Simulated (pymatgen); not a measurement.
# BaNi₂P₄: X-ray and neutron lines compared

BaNi₂P₄, orthorhombic, space group Immm (No. 71), with a = 5.836 Å, b = 6.394 Å and c = 6.610 Å (computed by DFT). Both patterns were computed from this one structure by kinematic theory, for Co Kα radiation (1.7903 Å) and neutrons of 1 Å (nuclear scattering alone). The axis d doesn’t depend on the wavelength, so lines of the same planes stand at the same place.

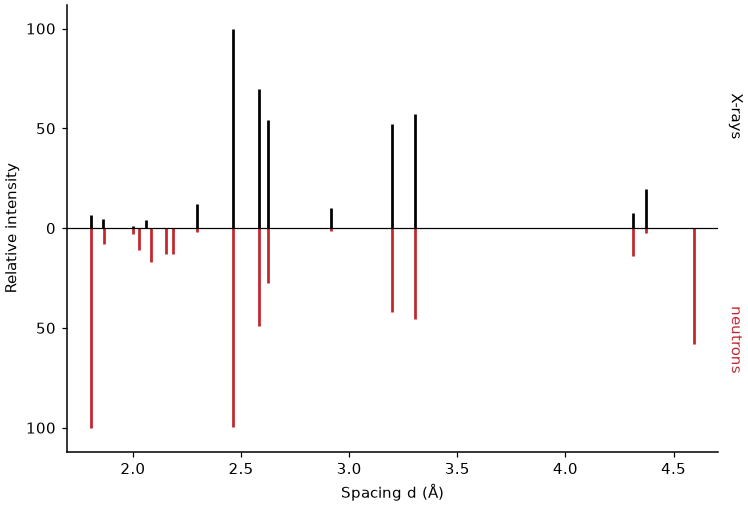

In the range that both cover, (211) (d = 2.463 Å) is the strongest line with X-rays and (222) (d = 1.805 Å) with neutrons. (222) goes from 7 % with X-rays to 100 % with neutrons. (112) goes from 54 % with X-rays to 28 % with neutrons. X-rays scatter from electrons, so Ba with 56 of them outweighs P with 15, and the atoms' scattering falls off towards small d. Neutrons scatter from nuclei, without such a fall-off, and with scattering lengths that have nothing to do with the number of electrons: 5.1 fm for Ba, 10.3 fm for Ni and 5.1 fm for P. The X-ray pattern was computed with the atoms at rest, the neutron pattern with B factors of 0.3 to 0.4 Å². Both patterns are scaled to their strongest line in the range shown; lines under about 1 % are missing. The run says nothing on whether this crystal structure is the stable one.

What the underlying runs cost (pymatgen, BaNi2P4), all on 1 thread of Intel Xeon Platinum 8488C (Sapphire Rapids), shared host:

| run | wall time |
| --- | --- |
| X-ray powder pattern | 2.4 s |
| neutron powder pattern | 2.1 s |
